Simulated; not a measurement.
## Charge state 0 of Se_Cd in CdSe (P6_3mc)

One charge state (0) of a antisite in CdSe (P6_3mc), run in a cell of 72 host atoms with 1 Cd taken out and 1 Se put in.

Main program and level: unnamed code; plane-wave PAW DFT, r2SCAN and PBEsol; relaxation and single points of a defect supercell.

## (1) Set-up

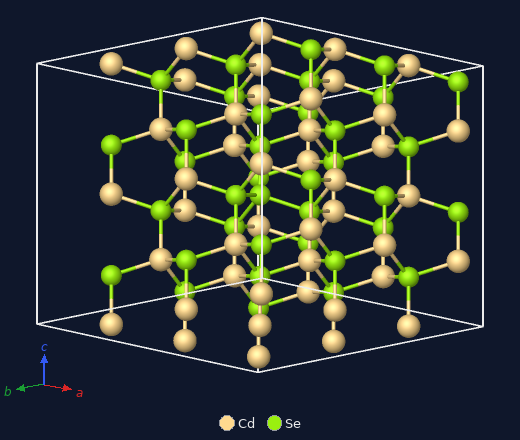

The cell as given, from a free direction (cadmium orange, selenium green). Some periodic images of atoms are drawn too.

The cell holds 72 atoms: 35 Cd and 37 Se. Its edges and angles: a = 13.023 Å, b = 13.023 Å, c = 14.159 Å, α = 90.0°, β = 90.0°, γ = 120.0°. It derives from CdSe (space group P6_3mc). Nearest the centre at fractional (0.444, 0.556, 0.500): Se37 at 0.00 Å, Se12 at 2.66 Å, Se44 at 2.66 Å, Se36 at 2.66 Å, Se39 at 2.66 Å, Cd14 at 4.34 Å, Cd46 at 4.34 Å, Cd10 at 4.34 Å.

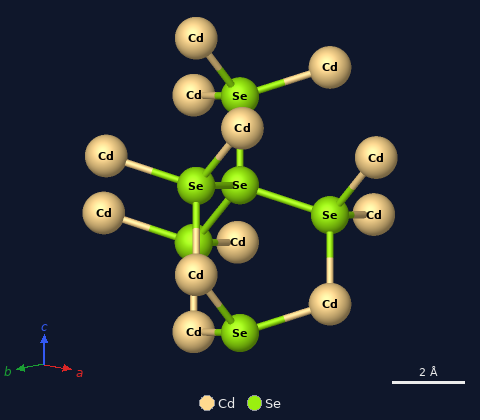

The atoms within 5 Å of the centre.

Coordinates:

```xyz
72
Lattice="13.0227 0.0000 0.0000 -6.5113 11.2780 0.0000 0.0000 0.0000 14.1593" Properties=species:S:1:pos:R:3 pbc="T T T"
Cd    0.0000    2.5062    0.0004
Cd    2.1704    1.2531    3.5402
Se    0.0000    2.5062    2.6615
Se    2.1704    1.2531    6.2014
Cd    0.0000    2.5062    7.0801
Cd    2.1704    1.2531   10.6199
Se    0.0000    2.5062    9.7412
Se    2.1704    1.2531   13.2810
Cd   -2.1704    6.2655    0.0004
Cd    0.0000    5.0124    3.5402
Se   -2.1704    6.2655    2.6615
Se    0.0000    5.0124    6.2014
Cd   -2.1704    6.2655    7.0801
Cd    0.0000    5.0124   10.6199
Se   -2.1704    6.2655    9.7412
Se    0.0000    5.0124   13.2810
Cd   -4.3409   10.0249    0.0004
Cd   -2.1704    8.7718    3.5402
Se   -4.3409   10.0249    2.6615
Se   -2.1704    8.7718    6.2014
Cd   -4.3409   10.0249    7.0801
Cd   -2.1704    8.7718   10.6199
Se   -4.3409   10.0249    9.7412
Se   -2.1704    8.7718   13.2810
Cd    4.3409    2.5062    0.0004
Cd    6.5113    1.2531    3.5402
Se    4.3409    2.5062    2.6615
Se    6.5113    1.2531    6.2014
Cd    4.3409    2.5062    7.0801
Cd    6.5113    1.2531   10.6199
Se    4.3409    2.5062    9.7412
Se    6.5113    1.2531   13.2810
Cd    2.1704    6.2655    0.0004
Cd    4.3409    5.0124    3.5402
Se    2.1704    6.2655    2.6615
Se    4.3409    5.0124    6.2014
Se    2.1704    6.2655    7.0801
Cd    4.3409    5.0124   10.6199
Se    2.1704    6.2655    9.7412
Se    4.3409    5.0124   13.2810
Cd    0.0000   10.0249    0.0004
Cd    2.1704    8.7718    3.5402
Se    0.0000   10.0249    2.6615
Se    2.1704    8.7718    6.2014
Cd    0.0000   10.0249    7.0801
Cd    2.1704    8.7718   10.6199
Se    0.0000   10.0249    9.7412
Se    2.1704    8.7718   13.2810
Cd    8.6818    2.5062    0.0004
Cd   10.8522    1.2531    3.5402
Se    8.6818    2.5062    2.6615
Se   10.8522    1.2531    6.2014
Cd    8.6818    2.5062    7.0801
Cd   10.8522    1.2531   10.6199
Se    8.6818    2.5062    9.7412
Se   10.8522    1.2531   13.2810
Cd    6.5113    6.2655    0.0004
Cd    8.6818    5.0124    3.5402
Se    6.5113    6.2655    2.6615
Se    8.6818    5.0124    6.2014
Cd    6.5113    6.2655    7.0801
Cd    8.6818    5.0124   10.6199
Se    6.5113    6.2655    9.7412
Se    8.6818    5.0124   13.2810
Cd    4.3409   10.0249    0.0004
Cd    6.5113    8.7718    3.5402
Se    4.3409   10.0249    2.6615
Se    6.5113    8.7718    6.2014
Cd    4.3409   10.0249    7.0801
Cd    6.5113    8.7718   10.6199
Se    4.3409   10.0249    9.7412
Se    6.5113    8.7718   13.2810
```

Known beforehand: the electronic dielectric constant, (8.02, 8.02, 8.09), and the static one, (11.43, 11.43, 12.09), computed on the host (DFPT, PBEsol, on the r2SCAN cell), and a cell off the functional's own equilibrium shifts the ionic part.

The cell's shortest repeat is 13.0 Å.

## (2) Relaxing the atoms, r2SCAN

Each atom starts 0.05 Å or so off its site in a random direction: a symmetric start keeps its symmetry, and would miss off-centre moves and Jahn–Teller distortions. Forces are taken at one point at (¼, ¼, ¼).

Input file q0.relax/input.yaml:

```yaml
crystal:
  lattice:
    - [4.34089839, 0.0, 0.0]
    - [-2.17044919, 3.75932828, 0.0]
    - [0.0, 0.0, 7.07966347]
  atoms:
    - { symbol: Cd, position: [0.33333333, 0.66666667, 5.722e-05] }
    - { symbol: Cd, position: [0.66666667, 0.33333333, 0.50005722] }
    - { symbol: Se, position: [0.33333333, 0.66666667, 0.37594278] }
    - { symbol: Se, position: [0.66666667, 0.33333333, 0.87594278] }
  supercell: [3, 3, 2]
  defects: [{ substitution: { at: 36, symbol: Se } }]
basis:
  ecutwfc: 500
  xc_grid: 2
hamiltonian:
  xc: r2scan
  pseudopotentials: { kind: paw, paw: { folder: soft_1 } }
kpoints:
  mp_grid: { grid: [1, 1, 1], shift: [0.25, 0.25, 0.25] }
scf:
  occupations: { method: fixed }
  max_iter: 100
output:
  forces: true
  charged_corrections:
    epsilon: [8.02, 8.02, 8.09]
    static_epsilon: [11.43, 11.43, 12.09]
relax:
  f_tol: 0.02
  max_steps: 80
  random_displacement: { amplitude: 0.05, seed: 1966 }
checkpoint:
  write: "../q0.relax.run"
  compress: false
  write_wavefunctions: true
  write_every: 100000
```

On the command line:

```sh
dft run input.yaml --threads 32 --pin off --max-ram 56524MiB --backend cuda --events-out ev --progress --plain --runs-dir out --max-vram 78GiB
```

Output:

```text
Engine: dft, aarch64-unknown-linux-gnu
[...]
Pseudopotential: Cd, paw, valence charge 20, recommended cutoff 500 eV (meta_gga), soft_1/Cd.paw
Pseudopotential: Se, paw, valence charge 16, recommended cutoff 500 eV (meta_gga), soft_1/Se.paw
Functional definition: r2SCAN
[...]
Crystal: 72 atoms, lattice volume = 2079.577 Å³
Basis set: ecut = 500 eV, 52785 PW (Γ), exchange–correlation on 192×192×216 points (8 copies of the dense FFT grid, shifted against one another)
Bands: 776, of which v1, the nominal top of the filled ones, is band 646 counted from 1 (645 counted from 0)
[...]
k-points: 1
[...]
Functional: x = r2scan, c = r2scan; τ floored in thin density (d = 2e-4 eV/Å³)
[...]
SCF iter   2: F=—  HF=-492131.493158 eV  |F-HF|=—  |Δ(HF+E_count)|=    2.38e1  Δρ=2.15e-2  dr2=8.53e0  dr2_τ=7.32e-1  ethr=3.10e-3  ⟨swp⟩=4.0  Hψ=1378  notcnv=0  defer=128
[...]
SCF 1 converged in 18 iterations: F = -492130.415830 eV  dr2 = 6.00e-6
[...]
relax step   1: F+E_penalty+E_count = -492130.41582991 eV  Δ(F+E_penalty+E_count) = +0.000e0 eV  max|allowed force component| = 1.434e0 eV/Å  Δτ_max = 0.0000 Å  (18 SCF iters, dr2 threshold 1.00e-5 eV [...]
[...]
SCF iter   2: F=—  HF=-492131.498550 eV  |F-HF|=—  |Δ(HF+E_count)|=    2.10e0  Δρ=3.52e-3  dr2=2.38e-1  dr2_τ=6.72e-3  ethr=1.26e-4  ⟨swp⟩=3.0  Hψ=1301  notcnv=0  defer=128
[...]
SCF iter   8: F=-492131.497686 eV  HF=-492131.497678 eV  |F-HF|=7.79e-6  |Δ(HF+E_count)|=   3.57e-5  Δρ=3.79e-5  dr2=3.83e-5  dr2_τ=6.55e-7  ethr=7.74e-9  ⟨swp⟩=2.0  Hψ=2373  notcnv=0
SCF 2 converged in 8 iterations: F = -492131.497686 eV  dr2 = 3.83e-5
[...]
relax step   8: F+E_penalty+E_count = -492132.60644513 eV  Δ(F+E_penalty+E_count) = -3.326e-3 eV  max|allowed force component| = 1.412e-2 eV/Å  Δτ_max = 0.0329 Å  (8 SCF iters, accepted)
[...]
SCF converged after 2 iterations
[...]
```

The job ended after 16 s (1 × NVIDIA GB200 with 32 threads of Arm Neoverse V2, shared host; peak memory 3.8 GiB; 37 s of CPU time).

The steps of the relaxation:

```
step  energy less that of the first step (eV)  largest force component (eV/Å)
   1                                   0.0000                          1.4343
   2                                  -1.0819                          2.2332
   3                                  -1.5448                          1.4596
   4                                  -1.8827                          0.8240
   5                                  -2.0722                          0.2443
   6                                  -2.1591                          0.2594
   7                                  -2.1873                          0.0494
   8                                  -2.1906                          0.0141
```

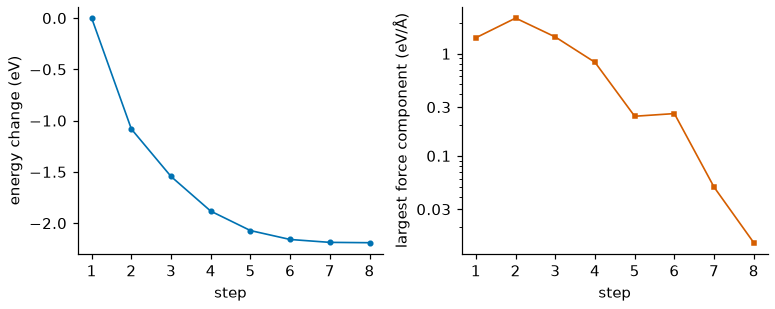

Energy and largest force along the relaxation.

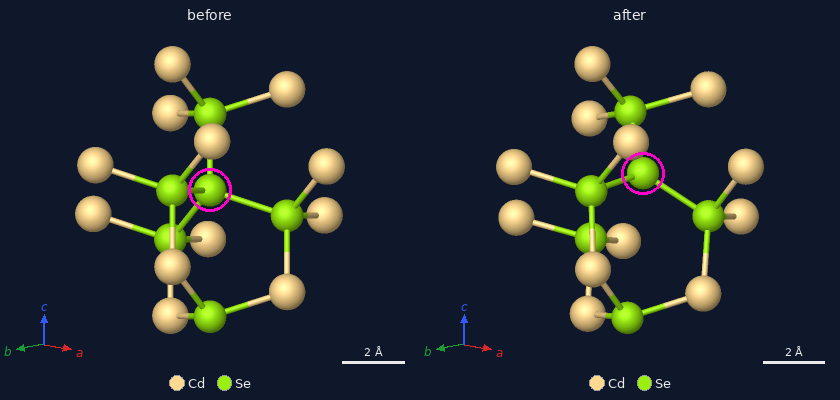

Before and after: the atoms that start within 5 Å of the centre. Se37, which moves most, is ringed if it is among them.

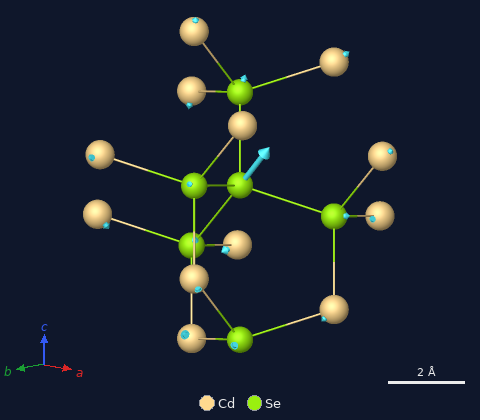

Displacements in the relaxation from the typed sites near the centre, exaggerated, the mean shift taken out; the longest in the cell stands for 0.92 Å.

The atoms that moved most (Å, from the sites as typed, ahead of the random displacement, the mean shift of all atoms taken out):

```
atom      dx      dy      dz  length
Se37   0.024  -0.847   0.352   0.917
Cd42   0.003   0.152   0.098   0.181
Cd69  -0.146   0.013  -0.089   0.171
Se39   0.012  -0.058   0.130   0.143
Cd45   0.102   0.013  -0.088   0.135
Se35   0.013   0.131  -0.016   0.133
Cd38   0.069  -0.080   0.060   0.122
Cd46   0.012   0.058  -0.106   0.121
```

The largest force component ends at 0.0141 eV/Å, within the tolerance of 0.02 eV/Å. The energy fell by 2.19 eV, counted from the randomly displaced start.

Neighbours of Se37 at the end:

```
atom  distance (Å)
Se39         2.563
Se36         2.588
Se12         2.607
Se44         3.481
Cd29         3.703
 Cd5         3.712
Cd38         3.961
Cd14         3.966
```

## (3) Levels and charges at this geometry

Defect states can disperse in a cell of this size, so the energy is taken again at a 2×2×2 shifted mesh, on the relaxed structure. This run also reports how far each state near the gap is spread.

The sampling is now a 2×2×2 shifted mesh.

Input file q0.point/input.yaml:

```yaml
crystal:
  checkpoint: "../q0.relax.run"
  host: checkpoint
basis:
  ecutwfc: 500
  xc_grid: 2
hamiltonian:
  xc: r2scan
  pseudopotentials: { kind: paw, paw: { folder: soft_1 } }
kpoints:
  mp_grid: { grid: [2, 2, 2], shift: [0.5, 0.5, 0.5] }
scf:
  occupations: { method: fermi_dirac, width: 0.01 }
  max_iter: 100
output:
  forces: true
  eigenvalues: true
  charged_corrections:
    epsilon: [8.02, 8.02, 8.09]
    static_epsilon: [11.43, 11.43, 12.09]
    defect_position: [0.444444, 0.555556, 0.500029]
  eigenstates: { localisation: true }
  populations: true
  band_densities: [{ bands: [v1, v1] }, { bands: [c1, c1] }]
  write_density: true
  write_potential: true
  volumetric_format: npy
  elf: true
checkpoint:
  read: "../q0.relax.run"
  write: "../q0.point.run"
  compress: false
  write_wavefunctions: false
  write_every: 100000
```

Output:

```text
crystal.checkpoint: the structure is that of <dir>, a `relax` run, at its step 8: its result, under r2scan at a charge of 0 e; 72 atoms read, 0 with a starting moment; crystal.structure_sha256 for thi [...]
[...]
Crystal: 72 atoms, lattice volume = 2079.577 Å³
Basis set: ecut = 500 eV, 52785 PW (Γ), exchange–correlation on 192×192×216 points (8 copies of the dense FFT grid, shifted against one another)
Bands: 776, of which v1, the nominal top of the filled ones, is band 646 counted from 1 (645 counted from 0)
[...]
SCF iter   2: F=—  HF=-492131.701083 eV  |F-HF|=—  |Δ(HF+E_count)|=   1.09e-2  Δρ=4.10e-4  dr2=3.59e-3  dr2_τ=4.82e-5  ethr=9.75e-7  ⟨swp⟩=2.0  Hψ=3548  notcnv=0
[...]
SCF iter   6: F=—  HF=-492131.716686 eV  |F-HF|=—  |Δ(HF+E_count)|=   1.33e-6  Δρ=3.89e-6  dr2=7.66e-7  dr2_τ=2.13e-8  ethr=2.15e-10  ⟨swp⟩=2.0  Hψ=5128  notcnv=0
SCF iter   7: F=-492131.716686 eV  HF=-492131.716686 eV  |F-HF|=1.37e-8  |Δ(HF+E_count)|=   1.67e-7  Δρ=1.31e-6  dr2=3.96e-8  dr2_τ=8.70e-10  ethr=7.74e-12  ⟨swp⟩=7.5  Hψ=19627  notcnv=0
SCF 1 converged in 7 iterations: F = -492131.716686 eV  dr2 = 3.96e-8
[...]
SCF converged after 7 iterations
[...]
--- Löwdin populations: 72 sites ---
[...]
spilling = 0.004861 (of n_electrons = 1292.000000)
--- Band densities, each state counted as filled ---
[...]
```

The job ended after 12 s (1 × NVIDIA GB200 with 32 threads; peak memory 5.9 GiB).

Under r2SCAN at a 2×2×2 shifted mesh the largest force component on this structure is 0.05 eV/Å.

States next to the filling edge at the first k-point, on the run's own zero (eigenstates.tsv). The participation number counts the atoms that a state is spread over, of 72; bands count from 0.

```
spin  band  energy (eV)  occupation  participation  largest share on  share
both   640        6.160        2.00           46.0              Se44   0.04
both   641        6.198        2.00           38.2              Se44   0.08
both   642        6.300        2.00           29.0              Se12   0.09
both   643        6.367        2.00           37.9              Se12   0.07
both   644        6.392        2.00           32.9              Se44   0.09
both   645        6.951        2.00            4.8              Se37   0.37
both   646        8.530        0.00            6.4              Se37   0.34
both   647        8.741        0.00            6.0              Se37   0.35
both   648        8.969        0.00           63.3              Se37   0.04
both   649        9.482        0.00           61.5              Cd62   0.03
both   650        9.554        0.00           59.7              Cd14   0.04
```

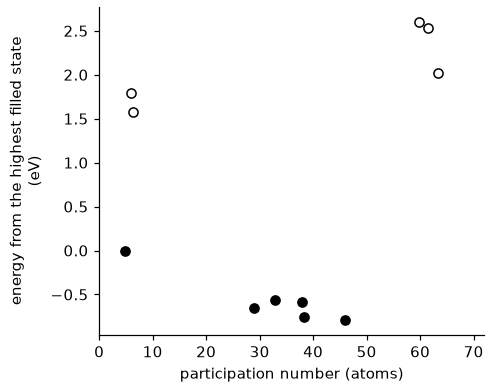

States next to the filling edge at the first k-point: energy against spread. Filled marks are occupied, open marks empty.

Under r2SCAN at the first k-point of a 2×2×2 shifted mesh, the highest filled state is spread over 5 of 72 atoms, and the lowest empty one, 1.58 eV above it, is spread over 6 of 72 atoms.

## (4) Levels and charges at this geometry, PBEsol

PBEsol on the same structure is run to see how far the result rests on the functional, though not on the errors that semilocal functionals share; the sampling changes too, to one point at (¼, ¼, ¼), so differences hold both changes. This run also reports how far each state near the gap is spread.

The sampling is now one point at (¼, ¼, ¼).

Input file q0.pbesol/input.yaml:

```yaml
crystal:
  checkpoint: "../q0.relax.run"
  host: checkpoint
basis:
  ecutwfc: 420
  xc_grid: 2
hamiltonian:
  xc: pbesol
  pseudopotentials: { kind: paw, paw: { folder: soft_1 }, xc_functional: pbe }
kpoints:
  mp_grid: { grid: [1, 1, 1], shift: [0.25, 0.25, 0.25] }
scf:
  occupations: { method: fermi_dirac, width: 0.01 }
  max_iter: 100
output:
  forces: true
  eigenvalues: true
  charged_corrections:
    epsilon: [8.02, 8.02, 8.09]
    static_epsilon: [11.43, 11.43, 12.09]
    defect_position: [0.444444, 0.555556, 0.500029]
  eigenstates: { localisation: true }
  populations: true
  band_densities: [{ bands: [v1, v1] }, { bands: [c1, c1] }]
  write_density: true
  write_potential: true
  volumetric_format: npy
checkpoint:
  write: "../q0.pbesol.run"
  compress: false
  write_wavefunctions: false
  write_every: 100000
```

Output:

```text
[...]
Crystal: 72 atoms, lattice volume = 2079.577 Å³
Basis set: ecut = 420 eV, 40691 PW (Γ), exchange–correlation on 180×180×192 points (8 copies of the dense FFT grid, shifted against one another)
Bands: 776, of which v1, the nominal top of the filled ones, is band 646 counted from 1 (645 counted from 0)
[...]
k-points: 1
[...]
SCF iter   2: F=—  HF=-487182.910653 eV  |F-HF|=—  |Δ(HF+E_count)|=    2.56e1  Δρ=2.00e-2  dr2=9.07e0  ethr=3.10e-3  ⟨swp⟩=5.0  Hψ=1413  notcnv=0  defer=125
[...]
SCF iter  11: F=—  HF=-487179.828064 eV  |F-HF|=—  |Δ(HF+E_count)|=   2.72e-6  Δρ=3.35e-6  dr2=3.84e-7  ethr=1.77e-10  ⟨swp⟩=2.0  Hψ=1157  notcnv=0  defer=125
SCF iter  12: F=-487179.828065 eV  HF=-487179.828065 eV  |F-HF|=3.04e-8  |Δ(HF+E_count)|=   5.70e-7  Δρ=1.16e-6  dr2=5.29e-8  ethr=7.74e-12  ⟨swp⟩=15.0  Hψ=7674  notcnv=0
SCF 1 converged in 12 iterations: F = -487179.828065 eV  dr2 = 5.29e-8
[...]
SCF converged after 12 iterations
Free energy (F): -487179.828065 eV
[...]
--- Löwdin populations: 72 sites ---
[...]
spilling = 0.005448 (of n_electrons = 1292.000000)
--- Band densities, each state counted as filled ---
[...]
```

It took 4.3 s on 1 × NVIDIA GB200 with 32 threads; peak memory 1.9 GiB.

Under PBEsol at one point at (¼, ¼, ¼) the largest force component on this structure is 0.09 eV/Å.

Under PBEsol at one point at (¼, ¼, ¼), the highest filled state is spread over 5 of 72 atoms, and the lowest empty one, 1.28 eV above it, is spread over 10 of 72 atoms.

From the caveats of place-levels on the r2SCAN run of this state at a 2×2×2 shifted mesh, each cut to its opening words:

- charge 0: its displacements don't fall off away from the defect: farther atoms stand 0.028 Å off the host's places

## (5) What came out

| Quantity | Value |
| --- | --- |
| charge | 0 |
| total moment | none, the run has no spin polarisation |
| energy gained in the first finished relaxation of this state as set up | 2.19 eV, from the randomly displaced start |
| largest displacement from the ideal sites (r2SCAN) | 0.92 Å |
| neighbours of Se37 (r2SCAN) | Se 2.56, Se 2.59, Se 2.61, Se 3.48, Cd 3.70, Cd 3.71 Å |
| move of Se37 off its site | 0.92 Å |
| highest filled state at the first k-point (r2SCAN, 2×2×2 shifted mesh) | spread over 5 of 72 atoms |
| lowest empty state at the first k-point (r2SCAN, 2×2×2 shifted mesh) | 1.58 eV above it, spread over 6 of 72 atoms |
| highest filled state at the first k-point (PBEsol, one point at (¼, ¼, ¼)) | spread over 5 of 72 atoms |
| lowest empty state at the first k-point (PBEsol, one point at (¼, ¼, ¼)) | 1.28 eV above it, spread over 10 of 72 atoms |

**Reading.** At charge 0 the cell relaxes by 2.19 eV from its start (a figure that depends in part on that start) in its first finished relaxation; after the last one (r2SCAN) atoms stand up to 0.92 Å from the ideal sites; at the first k-point (r2SCAN, 2×2×2 shifted mesh) the highest filled state is spread over 5 of 72 atoms and the lowest empty one lies 1.58 eV above it. place-levels (r2SCAN) holds charge 0 at 0 μB, and puts (+1/0) at 0.22 eV and (0/−1) at 1.40 eV (no change of the lowest state) above the valence top, with a gap of 1.10 eV. The energy fell by 2.191 eV from the randomly displaced start; against the sites as typed, Se37 ends farthest off, by 0.92 Å, once the mean shift is taken out. Se37 ends 0.92 Å from where it was put, so the defect's name tells the start alone. Keep in mind (r2SCAN results): r2SCAN makes the gap too small and tends to spread out bound carriers; spin–orbit coupling, which can matter with heavy atoms, is left out.

[Logs are printed without paths, hosts, clocks, repeated set-up lines and the standing remarks that a program may print on its own settings, such as how far it seeks lower states.]

[Hosts, paths, dates, database ids (printed as entryN), source tags and the programs' standing remarks are cut or masked in the printed files.]

[A defect's name tells the site on which it was built; relaxed atoms can leave that site.]

[For some hosts the program warned that the k-mesh of the response run may be too coarse for force constants and the static dielectric constant; such warnings are not shown here.]
